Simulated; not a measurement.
# CsCl: a test of stability by relaxation, part 2 of 2

The task, for CsCl: disturb the structure and relax it again.

DFT PBE, scalar-relativistic, plane waves, PAW. The steps go on from the part before.

## 5. Relaxation of the disturbed structure

The input, input.yaml:

```yaml
crystal:
  lattice:
    - [0.0, -3.5376513783, -3.5376513783]
    - [-3.5376513783, 0.0, -3.5376513783]
    - [3.5376513783, 3.5376513783, -7.0753027565]
  atoms:
    - { symbol: Cs, position: [0.5236497088, 0.508180432, 0.5189281833] }
    - { symbol: Cs, position: [0.0236497088, 1.008180432, 0.0189281833] }
    - { symbol: Cl, position: [0.7263502912, 0.741819568, 0.7310718167] }
    - { symbol: Cl, position: [0.2263502912, 0.241819568, 0.2310718167] }
basis:
  ecutwfc: 420
kpoints:
  mp_grid: { grid: [6, 6, 6] }
hamiltonian:
  xc: pbe
scf:
  occupations: { method: gaussian, width: 0.05 }
output:
  forces: true
  stress: true
  eigenvalues: true
relax:
  adjacent_minimum: "off"
  f_tol: 0.01
  max_steps: 80
  cell: { stress_tol: 0.1 }
```

Run with:

```sh
dft run input.yaml --threads 1 --pin off --max-ram 2560MiB --backend cpu --events-out ev --progress --plain --runs-dir out
```

The log of the run:

```text
Warning: RAYON_NUM_THREADS=1 ignored (pool sized by the plan → 1); use --threads N
Engine: dft, aarch64-unknown-linux-gnu
Pseudopotentials: kind: paw
Pseudopotential: Cs, paw, valence charge 9, recommended cutoff 420 eV (normal), Cs.paw
Pseudopotential: Cl, paw, valence charge 7, recommended cutoff 420 eV (normal), Cl.paw
Functional definition: PBE
  parameter kappa = 0.804
  parameter beta = 0.06672455060314922
  exchange = pbe_x(kappa = kappa, mu = beta*pi^2/3)
  correlation = pbe_c(beta = beta)
Crystal: 4 atoms, lattice volume = 177.095 Å³
Basis set: ecut = 420 eV, 3477 PW (Γ), exchange–correlation on 72×72×120 points (8 copies of the dense FFT grid, shifted against one another)
Bands: 20, of which v1, the nominal top of the filled ones, is band 16 counted from 1 (15 counted from 0)
Symmetry: 2 space group operations
Space group: P1 (ITA 1), of the structure as read, at distance tolerance 5.6e-5 Å
k-points: 112 of 216 (time reversal used)
Non-local potential: Cs, projectors of the file, l = 0: 3, l = 1: 2, l = 2: 2, l = 3: 2
Non-local potential: Cl, projectors of the file, l = 0: 2, l = 1: 2, l = 2: 2
PAW form: soft (Blöchl's): semilocal exchange-correlation on the pseudo side does not see the compensation charge
PAW one-centre angular grid: Cs, 194 points (default); XC on 64 Gauss nodes
PAW one-centre angular grid: Cl, 110 points (default); XC on 64 Gauss nodes
Initial density: superposition of atomic densities (neutral atoms: chi_scale 0, normalization atom), corrected by the library's trained network
Initial wavefunctions: pseudopotential atomic-orbital guess
Functional: x = pbe(κ = 0.804, μ = 0.2195149727645171), c = pbe(β = 0.06672455060314922)
SCF iter   1: F=—  HF=-13508.189006 eV  |F-HF|=—  |Δ(HF+E_count)|=         —  Δρ=3.04e-4  dr2=2.75e-4  ethr=1.77e-3  ⟨swp⟩=8.7  Hψ=13112  notcnv=0
preconditioner: auto → Resta (q_TF=auto, 2.051 Å⁻¹)  ε∞=2.8  [insulator: Δε(μ)=4.741 eV  Ē_g=10.964 eV  σ=0.050 eV  W_gap=1.00  n_scr=28 (ndim 8)  ℏωp=14.8 eV  f_vac=0.124  D(μ)=0.00/eV (n_scr^D=0)  ε∞_Penn≈2.8]
SCF iter   2: F=—  HF=-13508.188486 eV  |F-HF|=—  |Δ(HF+E_count)|=   5.20e-4  Δρ=1.84e-4  dr2=1.03e-4  ethr=8.60e-7  ⟨swp⟩=3.4  Hψ=5814  notcnv=0
SCF iter   3: F=—  HF=-13508.188575 eV  |F-HF|=—  |Δ(HF+E_count)|=   8.95e-5  Δρ=7.74e-5  dr2=1.32e-5  ethr=3.23e-7  ⟨swp⟩=2.0  Hψ=3617  notcnv=0
SCF iter   4: F=—  HF=-13508.188528 eV  |F-HF|=—  |Δ(HF+E_count)|=   4.75e-5  Δρ=1.67e-5  dr2=7.78e-7  ethr=4.11e-8  ⟨swp⟩=2.3  Hψ=3608  notcnv=0
iter 5 did not close the SCF: its close was put off for the readings that it lacked (scf_convergence_deferred on its scf_iter line)
SCF iter   5: F=-13508.188529 eV  HF=-13508.188529 eV  |F-HF|=1.31e-7  |Δ(HF+E_count)|=   1.22e-6  Δρ=5.49e-6  dr2=8.43e-8  ethr=2.43e-9  ⟨swp⟩=2.1  Hψ=3632  notcnv=0
SCF iter   6: F=-13508.188529 eV  HF=-13508.188529 eV  |F-HF|=5.29e-9  |Δ(HF+E_count)|=   1.51e-7  Δρ=1.09e-6  dr2=3.55e-9  ethr=2.64e-10  ⟨swp⟩=4.1  Hψ=10598  notcnv=0
SCF 1 converged in 6 iterations: F = -13508.188529 eV  dr2 = 3.55e-9
relax step   1: F+E_penalty+E_count = -13508.18852924 eV  Δ(F+E_penalty+E_count) = +0.000e0 eV  max|allowed force component| = 7.059e-1 eV/Å  Δτ_max = 0.0000 Å  P = +1.037 GPa  Ω = 177.095 Å³  (6 SCF iters, dr2 threshold 1.00e-7 eV, accepted)
Crystal: 4 atoms, lattice volume = 178.590 Å³
Basis set: ecut = 420 eV, 3543 PW (Γ), exchange–correlation on 72×72×120 points (8 copies of the dense FFT grid, shifted against one another)
Initial density: handed on by an earlier stage of this run
Initial wavefunctions: those handed on with the density
iter 1 solved again at ethr=4.64e-5 eV; its pass at ethr=3.10e-3 eV (dr2=1.49e-2 eV) is discarded
SCF iter   1: F=—  HF=-13508.387694 eV  |F-HF|=—  |Δ(HF+E_count)|=         —  Δρ=2.92e-3  dr2=1.52e-2  ethr=4.64e-5  ⟨swp⟩=2.4  Hψ=15511  notcnv=0
preconditioner: auto → Resta (q_TF=auto, 2.049 Å⁻¹)  ε∞=2.8  [insulator: Δε(μ)=4.788 eV  Ē_g=10.955 eV  σ=0.050 eV  W_gap=1.00  n_scr=28 (ndim 8)  ℏωp=14.7 eV  f_vac=0.122  D(μ)=0.00/eV (n_scr^D=0)  ε∞_Penn≈2.8]
SCF iter   2: F=—  HF=-13508.384709 eV  |F-HF|=—  |Δ(HF+E_count)|=   2.98e-3  Δρ=1.43e-3  dr2=3.62e-3  ethr=4.64e-5  ⟨swp⟩=2.1  Hψ=3594  notcnv=0
SCF iter   3: F=—  HF=-13508.384296 eV  |F-HF|=—  |Δ(HF+E_count)|=   4.13e-4  Δρ=2.13e-4  dr2=9.62e-5  ethr=1.13e-5  ⟨swp⟩=2.0  Hψ=2921  notcnv=0
SCF iter   4: F=—  HF=-13508.384316 eV  |F-HF|=—  |Δ(HF+E_count)|=   1.93e-5  Δρ=4.27e-5  dr2=4.30e-6  ethr=3.01e-7  ⟨swp⟩=2.2  Hψ=3797  notcnv=0
SCF iter   5: F=-13508.384321 eV  HF=-13508.384321 eV  |F-HF|=1.47e-7  |Δ(HF+E_count)|=   5.16e-6  Δρ=1.06e-5  dr2=2.65e-7  ethr=1.25e-9  ⟨swp⟩=7.8  Hψ=12010  notcnv=0
SCF 2 converged in 5 iterations: F = -13508.384321 eV  dr2 = 2.65e-7
relax step   2: F+E_penalty+E_count = -13508.38432112 eV  Δ(F+E_penalty+E_count) = -1.958e-1 eV  max|allowed force component| = 2.767e-1 eV/Å  Δτ_max = 0.1028 Å  P = +0.222 GPa  Ω = 178.590 Å³  energy of the carried Pulay correction = -4.833e-6 eV  (5 SCF iters, dr2 threshold 4.00e-7 eV, accepted)
Crystal: 4 atoms, lattice volume = 177.198 Å³
Basis set: ecut = 420 eV, 3499 PW (Γ), exchange–correlation on 72×72×120 points (8 copies of the dense FFT grid, shifted against one another)
iter 1 solved again at ethr=1.01e-4 eV; its pass at ethr=3.10e-3 eV (dr2=3.22e-2 eV) is discarded
SCF iter   1: F=—  HF=-13508.465586 eV  |F-HF|=—  |Δ(HF+E_count)|=         —  Δρ=4.14e-3  dr2=3.29e-2  ethr=1.01e-4  ⟨swp⟩=1.2  Hψ=15277  notcnv=0
preconditioner: auto → Resta (q_TF=auto, 2.051 Å⁻¹)  ε∞=2.8  [insulator: Δε(μ)=4.812 eV  Ē_g=10.972 eV  σ=0.050 eV  W_gap=1.00  n_scr=28 (ndim 8)  ℏωp=14.8 eV  f_vac=0.111  D(μ)=0.00/eV (n_scr^D=0)  ε∞_Penn≈2.8]
SCF iter   2: F=—  HF=-13508.458888 eV  |F-HF|=—  |Δ(HF+E_count)|=   6.70e-3  Δρ=1.98e-3  dr2=7.57e-3  ethr=1.01e-4  ⟨swp⟩=2.0  Hψ=3610  notcnv=0
SCF iter   3: F=—  HF=-13508.458039 eV  |F-HF|=—  |Δ(HF+E_count)|=   8.49e-4  Δρ=3.47e-4  dr2=2.60e-4  ethr=2.36e-5  ⟨swp⟩=2.0  Hψ=2930  notcnv=0
SCF iter   4: F=—  HF=-13508.458134 eV  |F-HF|=—  |Δ(HF+E_count)|=   9.46e-5  Δρ=8.25e-5  dr2=1.71e-5  ethr=8.12e-7  ⟨swp⟩=2.2  Hψ=3701  notcnv=0
SCF iter   5: F=—  HF=-13508.458146 eV  |F-HF|=—  |Δ(HF+E_count)|=   1.26e-5  Δρ=2.23e-5  dr2=8.94e-7  ethr=5.36e-8  ⟨swp⟩=2.0  Hψ=3812  notcnv=0
SCF iter   6: F=-13508.458148 eV  HF=-13508.458148 eV  |F-HF|=3.49e-8  |Δ(HF+E_count)|=   1.56e-6  Δρ=3.86e-6  dr2=2.80e-8  ethr=1.25e-9  ⟨swp⟩=7.1  Hψ=11071  notcnv=0
SCF 3 converged in 6 iterations: F = -13508.458148 eV  dr2 = 2.80e-8
relax step   3: F+E_penalty+E_count = -13508.45814779 eV  Δ(F+E_penalty+E_count) = -7.383e-2 eV  max|allowed force component| = 1.248e-2 eV/Å  Δτ_max = 0.1395 Å  P = +0.002 GPa  Ω = 177.198 Å³  energy of the carried Pulay correction = -3.374e-7 eV  (6 SCF iters, dr2 threshold 4.00e-7 eV, accepted)
Crystal: 4 atoms, lattice volume = 177.231 Å³
Basis set: ecut = 420 eV, 3487 PW (Γ), exchange–correlation on 72×72×120 points (8 copies of the dense FFT grid, shifted against one another)
iter 1 solved again at ethr=5.95e-7 eV; its pass at ethr=3.10e-3 eV (dr2=1.90e-4 eV) is discarded
SCF iter   1: F=—  HF=-13508.458560 eV  |F-HF|=—  |Δ(HF+E_count)|=         —  Δρ=2.55e-4  dr2=1.21e-4  ethr=5.95e-7  ⟨swp⟩=2.8  Hψ=14663  notcnv=0
preconditioner: auto → Resta (q_TF=auto, 2.051 Å⁻¹)  ε∞=2.8  [insulator: Δε(μ)=4.840 eV  Ē_g=10.985 eV  σ=0.050 eV  W_gap=1.00  n_scr=28 (ndim 8)  ℏωp=14.8 eV  f_vac=0.111  D(μ)=0.00/eV (n_scr^D=0)  ε∞_Penn≈2.8]
SCF iter   2: F=—  HF=-13508.458541 eV  |F-HF|=—  |Δ(HF+E_count)|=   1.82e-5  Δρ=1.26e-4  dr2=2.90e-5  ethr=3.79e-7  ⟨swp⟩=2.4  Hψ=3671  notcnv=0
SCF iter   3: F=—  HF=-13508.458537 eV  |F-HF|=—  |Δ(HF+E_count)|=   4.33e-6  Δρ=2.10e-5  dr2=8.71e-7  ethr=9.05e-8  ⟨swp⟩=2.1  Hψ=3031  notcnv=0
SCF iter   4: F=—  HF=-13508.458495 eV  |F-HF|=—  |Δ(HF+E_count)|=   4.24e-5  Δρ=4.29e-6  dr2=4.83e-8  ethr=2.72e-9  ⟨swp⟩=2.2  Hψ=3767  notcnv=0
SCF iter   5: F=-13508.458495 eV  HF=-13508.458495 eV  |F-HF|=2.48e-9  |Δ(HF+E_count)|=   5.01e-8  Δρ=1.11e-6  dr2=2.43e-9  ethr=3.04e-11  ⟨swp⟩=6.5  Hψ=10437  notcnv=0
SCF 4 converged in 5 iterations: F = -13508.458495 eV  dr2 = 2.43e-9
relax step   4: F+E_penalty+E_count = -13508.45849480 eV  Δ(F+E_penalty+E_count) = -3.470e-4 eV  max|allowed force component| = 5.857e-4 eV/Å  Δτ_max = 0.0078 Å  P = -0.001 GPa  Ω = 177.231 Å³  energy of the carried Pulay correction = -4.421e-7 eV  (5 SCF iters, dr2 threshold 9.74e-9 eV, accepted)
Initial wavefunctions: pseudopotential atomic-orbital guess (no wavefunctions were taken with the density)
iter 1 solved again at ethr=1.00e-6 eV; its pass at ethr=3.10e-3 eV (dr2=3.21e-4 eV) is discarded
SCF iter   1: F=—  HF=-13508.458541 eV  |F-HF|=—  |Δ(HF+E_count)|=         —  Δρ=2.78e-6  dr2=9.11e-9  ethr=1.00e-6  ⟨swp⟩=3.1  Hψ=19540  notcnv=0
eigensolver tolerance schedule: the retry pair's looser diagonalisation over-reported the residual by 35296.61 of it (diagonalisation noise at an unbounded share of the residual, at the tolerance the schedule requests for it); recorded, not acted on — ethr = c·dr2/N_el stays at c = 1.0e-1
preconditioner: auto → Resta (q_TF=auto, 2.051 Å⁻¹)  ε∞=2.8  [insulator: Δε(μ)=4.839 eV  Ē_g=10.985 eV  σ=0.050 eV  W_gap=1.00  n_scr=28 (ndim 8)  ℏωp=14.8 eV  f_vac=0.111  D(μ)=0.00/eV (n_scr^D=0)  ε∞_Penn≈2.8]
SCF iter   2: F=—  HF=-13508.458495 eV  |F-HF|=—  |Δ(HF+E_count)|=   4.59e-5  Δρ=1.44e-6  dr2=2.55e-9  ethr=2.85e-11  ⟨swp⟩=3.5  Hψ=5733  notcnv=0
SCF iter   3: F=—  HF=-13508.458495 eV  |F-HF|=—  |Δ(HF+E_count)|=   9.21e-8  Δρ=9.00e-7  dr2=7.17e-10  ethr=7.98e-12  ⟨swp⟩=2.1  Hψ=2874  notcnv=0
SCF iter   4: F=—  HF=-13508.458495 eV  |F-HF|=—  |Δ(HF+E_count)|=   8.97e-8  Δρ=3.82e-7  dr2=3.48e-10  ethr=2.24e-12  ⟨swp⟩=2.0  Hψ=3808  notcnv=0
SCF iter   5: F=-13508.458495 eV  HF=-13508.458495 eV  |F-HF|=2.73e-11  |Δ(HF+E_count)|=   1.31e-9  Δρ=1.40e-7  dr2=5.03e-11  ethr=1.00e-12  ⟨swp⟩=3.7  Hψ=9364  notcnv=0
SCF 5 converged in 5 iterations: F = -13508.458495 eV  dr2 = 5.03e-11
relax step   5: F+E_penalty+E_count = -13508.45849516 eV  Δ(F+E_penalty+E_count) = -3.600e-7 eV  max|allowed force component| = 5.929e-4 eV/Å  Δτ_max = 0.0000 Å  P = -0.001 GPa  Ω = 177.231 Å³  stress off target by 8.12e-3 GPa  SCF on the basis re-selected at this cell (its energy is not comparable with the rows above)  (5 SCF iters)
basis re-selected at this cell: Δ(F+E_penalty+E_count) = -3.600e-7 eV, ΔP = -0.000 GPa vs the last step (what re-selecting the basis moved, of the pressure what is left beyond the Pulay correction that the steps carried, after the strain that the cell walked since its last selection, with what the two solves' SCF thresholds leave and, on support functions, any second-order correction that the steps lacked; it is no measure of the basis error at this ecutwfc). This SCF's stress stands 8.12e-3 GPa from its target on what of the cell is left free (relax.cell.stress_tol is 1.00e-1 GPa) and its largest allowed force component is 5.93e-4 eV/Å (relax.f_tol is 1.00e-2 eV/Å): within both
SCF converged after 5 iterations
Free energy (F): -13508.458495 eV
Harris-Foulkes:  -13508.458495 eV  (|F-HF|=2.73e-11)
Internal energy: -13508.458495 eV  (E = F + TS)
E sigma→0 (E₀):  -13508.458495 eV
Fermi energy:    3.367406 eV
--- Per-component energies (eV) ---
  E_band       = -165.531610
  E_kinetic    = 607.983250
  E_local      = -1093.137549  (includes V_loc(G=0)·N_el)
  E_nonlocal   = 117.024199
  E_hartree    = 368.505149
  E_xc         = -564.732838
  E_vxc        = -499.236464  (∫ρ·V_xc dr)
  E_paw        = -11451.993959  (= ΣΔE_a)
  E_vpaw       = -35.175369  (= ΣTr[D̂ρ^β])
  E_aug_tail   = 0.000177  (compensation charges beyond the density's cutoff)
  E_ewald      = -1492.106924
  E_smearing   = -0.000000  (= −TS)
  E_closure    = 0.000000  (closes the sum)
  Σ components = -13508.458495   (vs F -13508.458495, Δ=0.00e0)
--- Forces (eV/Å), atoms counted from 1 ---
  atom   1  Cs    -0.00013289     0.00005846     0.00059310
  atom   2  Cs    -0.00013289     0.00005846     0.00059310
  atom   3  Cl     0.00013287    -0.00005845    -0.00059269
  atom   4  Cl     0.00013287    -0.00005845    -0.00059269
  max |Σ_I F_I| component: 8.26e-7 eV/Å
--- Stress (GPa, compression-positive) ---
       -0.000763       0.000110       0.006322
        0.000110      -0.000283      -0.002785
        0.006322      -0.002785      -0.001631
  P = ⅓ Tr σ = -0.0009 GPa (-0.009 kbar)
--- Band table (eV; the first three rows and the last of 112) ---
  k-point 0: bands = ["-18.0469", "-18.0182", "-10.9575", "-10.9081", "-4.8797", "-4.7842", "-4.7838", "-4.7720", "-4.7718", "-4.7715", "0.3525", "0.6242", "0.6263", "0.9361", "0.9368", "0.9373", "5.7868", "7.8238", "7.9536", "7.9598"]
  k-point 1: bands = ["-18.0450", "-18.0202", "-10.9542", "-10.9114", "-4.8725", "-4.7834", "-4.7831", "-4.7791", "-4.7728", "-4.7724", "0.3851", "0.6437", "0.6457", "0.8884", "0.9140", "0.9149", "5.9320", "7.7521", "7.9144", "8.0288"]
  k-point 2: bands = ["-18.0398", "-18.0255", "-10.9451", "-10.9204", "-4.8529", "-4.7989", "-4.7811", "-4.7810", "-4.7750", "-4.7748", "0.4776", "0.6981", "0.6999", "0.7655", "0.8539", "0.8551", "6.3357", "7.4767", "7.8413", "7.9944"]
  k-point 111: bands = ["-18.0147", "-18.0147", "-10.9336", "-10.9336", "-4.9886", "-4.9886", "-4.8815", "-4.8815", "-4.8529", "-4.8529", "0.6479", "0.6479", "0.7774", "0.7774", "0.7859", "0.7859", "7.2677", "7.2677", "8.2625", "8.2625"]
--- Relaxed structure (4 steps of the walk, 4 accepted, 1 SCFs on fresh bases) ---
  F+E_penalty+E_count = -13508.45849516 eV   max|allowed force component| = 5.929e-4 eV/Å   (the final SCF, on the basis selected at the relaxed cell)
  cell:  # Å, volume = 177.2307 Å³
    - [0.00283035016168401, -3.539686261283247, -3.5399088310952425]
    - [-3.535750717543771, -0.0011848260218656449, -3.5358936549116926]
    - [3.544069757385921, 3.535959772574862, -7.07892152354372]
  atoms:
    - { symbol: Cs, position: [0.5000412821974368, 0.5000064199294416, 0.500030635694148] }
    - { symbol: Cs, position: [4.1282197436876e-5, 1.0000064199294416, 3.06356941479069e-5] }
    - { symbol: Cl, position: [0.7499587178025633, 0.7499935800705586, 0.7499693643058521] }
    - { symbol: Cl, position: [0.2499587178025631, 0.2499935800705585, 0.24996936430585204] }
```

Wall time 3.3 min (1 thread of Arm Neoverse V1, shared host); peak memory 0.62 GiB.

Relaxation path:

```csv
step,energy from step 1 (eV/cell),largest force component (eV/Å),pressure (GPa),volume (Å³)
1,0.0000,0.7059,1.04,177.09
2,-0.1958,0.2767,0.22,178.59
3,-0.2696,0.0125,0.00,177.20
4,-0.2700,0.0006,0.00,177.23
5,-0.2700,0.0006,0.00,177.23
```

Step 1 is the start. Step 5 repeats the geometry before it on a plane-wave basis chosen anew for that cell, so its energy need not be comparable with the rows above.

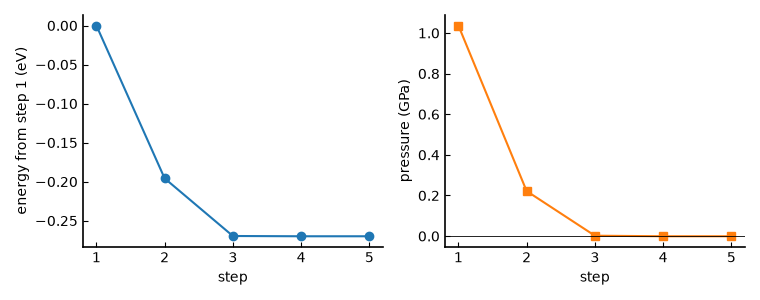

Energy and pressure along the relaxation.

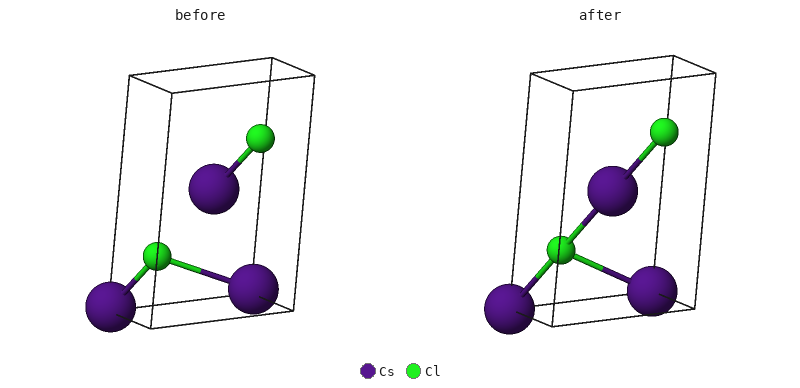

Before and after, at one scale.

|  | before | after | change |
| --- | --- | --- | --- |
| a (Å) | 5.003 | 5.006 | +0.1 % |
| b (Å) | 5.003 | 5.000 | -0.1 % |
| c (Å) | 8.665 | 8.670 | +0.1 % |
| α (°) | 73.22 | 73.25 | 0.0 % |
| β (°) | 73.22 | 73.19 | 0.0 % |
| γ (°) | 60.00 | 60.01 | 0.0 % |
| volume (Å³/atom) | 44.27 | 44.31 | +0.1 % |
| shortest distance (Å) | 3.046 | 3.538 | +16.2 % |
| space group (0.01 Å) | P1 | C2/m | changed |

The run keeps the 2 symmetry operations of the start, so it could not have lowered the symmetry.

## 6. Variant: xc_grid 4, xc rpbe, dispersion d3bjatm

The input, input.yaml:

```yaml
crystal:
  lattice:
    - [0.0028303502, -3.5396862613, -3.5399088311]
    - [-3.5357507175, -0.001184826, -3.5358936549]
    - [3.5440697574, 3.5359597726, -7.0789215235]
  atoms:
    - { symbol: Cs, position: [0.5000412822, 0.5000064199, 0.5000306357] }
    - { symbol: Cs, position: [4.12822e-05, 1.0000064199, 3.06357e-05] }
    - { symbol: Cl, position: [0.7499587178, 0.7499935801, 0.7499693643] }
    - { symbol: Cl, position: [0.2499587178, 0.2499935801, 0.2499693643] }
basis:
  ecutwfc: 420
  xc_grid: 4
kpoints:
  mp_grid: { grid: [6, 6, 6] }
hamiltonian:
  xc: rpbe
  dispersion: d3bjatm
scf:
  occupations: { method: gaussian, width: 0.05 }
output:
  forces: true
  eigenvalues: true
  stress: true
```

Run with:

```sh
dft run input.yaml --threads 1 --pin off --max-ram 2560MiB --backend cpu --events-out ev --progress --plain --runs-dir out
```

The log of the run (excerpt; [...] marks lines left out):

```text
Warning: RAYON_NUM_THREADS=1 ignored (pool sized by the plan → 1); use --threads N
[...]
[... 3 set-up lines as earlier in the session ...]
Functional definition: RPBE
[...]
Crystal: 4 atoms, lattice volume = 177.231 Å³
Basis set: ecut = 420 eV, 3487 PW (Γ), exchange–correlation on 144×144×240 points (64 copies of the dense FFT grid, shifted against one another)
Bands: 20, of which v1, the nominal top of the filled ones, is band 16 counted from 1 (15 counted from 0)
[... 2 set-up lines as earlier in the session ...]
k-points: 112 of 216 (time reversal used)
[...]
SCF iter   6: F=-13538.549924 eV  HF=-13538.549924 eV  |F-HF|=1.81e-8  |Δ(HF+E_count)|=   2.19e-7  Δρ=1.24e-6  dr2=2.37e-9  ethr=1.24e-10  ⟨swp⟩=4.2  Hψ=10863  notcnv=0
[...]
SCF converged after 6 iterations
Free energy (F): -13538.549924 eV
[...]
E sigma→0 (E₀):  -13538.549924 eV
Fermi energy:    3.662512 eV
[...]
--- Forces (eV/Å), atoms counted from 1 ---
  atom   1  Cs    -0.00010358     0.00004553     0.00046319
  atom   2  Cs    -0.00010358     0.00004553     0.00046319
  atom   3  Cl     0.00010347    -0.00004568    -0.00046392
  atom   4  Cl     0.00010347    -0.00004568    -0.00046392
[...]
--- Stress (GPa, compression-positive) ---
       -4.512113       0.000107       0.006352
        0.000107      -4.511764      -0.002797
        0.006352      -0.002797      -4.512737
  P = ⅓ Tr σ = -4.5122 GPa (-45.122 kbar)
--- Band table (eV; the first three rows and the last of 112) ---
  k-point 0: bands = ["-17.9487", "-17.9211", "-10.8203", "-10.7712", "-4.7887", "-4.7031", "-4.7027", "-4.6921", "-4.6919", "-4.6917", "0.5287", "0.7763", "0.7783", "1.0762", "1.0768", "1.0773", "6.2372", "8.1776", "8.2538", "8.2596"]
[...]
```

Wall time 36 s (1 thread of Arm Neoverse V1, shared host); peak memory 0.72 GiB.

```
    run     ending   energy change  pressure (GPa)  gap (eV)  force (eV/Å)  cycles     time
 step 5  converged               -             0.0      4.84          0.00       -  3.3 min
variant  converged  not comparable            -4.5      5.15          0.00       6     36 s
```

A change of functional puts the total energy on another scale; the pressure goes from 0.0 to -4.5 GPa and the gap on the mesh goes from 4.84 to 5.15 eV. The numerical grids and dispersion term changed too.

## 7. What came out

The summary covers parts 1 to 2. Changes of volume or cell count from the first structure of part 1.

| quantity | value |
| --- | --- |
| cost of the disturbance | 67.5 meV/atom |
| end of the relaxation, from the reference | +0.0 meV/atom |
| final space group | Fm-3m (tolerance 0.05 Å; reference Fm-3m) |
| volume change | +0.08 % |
| step 6, run with xc_grid 4, xc rpbe, dispersion d3bjatm (against step 5) | converged; the pressure goes from 0.0 to -4.5 GPa; the gap on the mesh goes from 4.84 to 5.15 eV |

The relaxation returns to the undisturbed structure, within 1.5 meV/atom: a sign of a true local minimum against this disturbance.
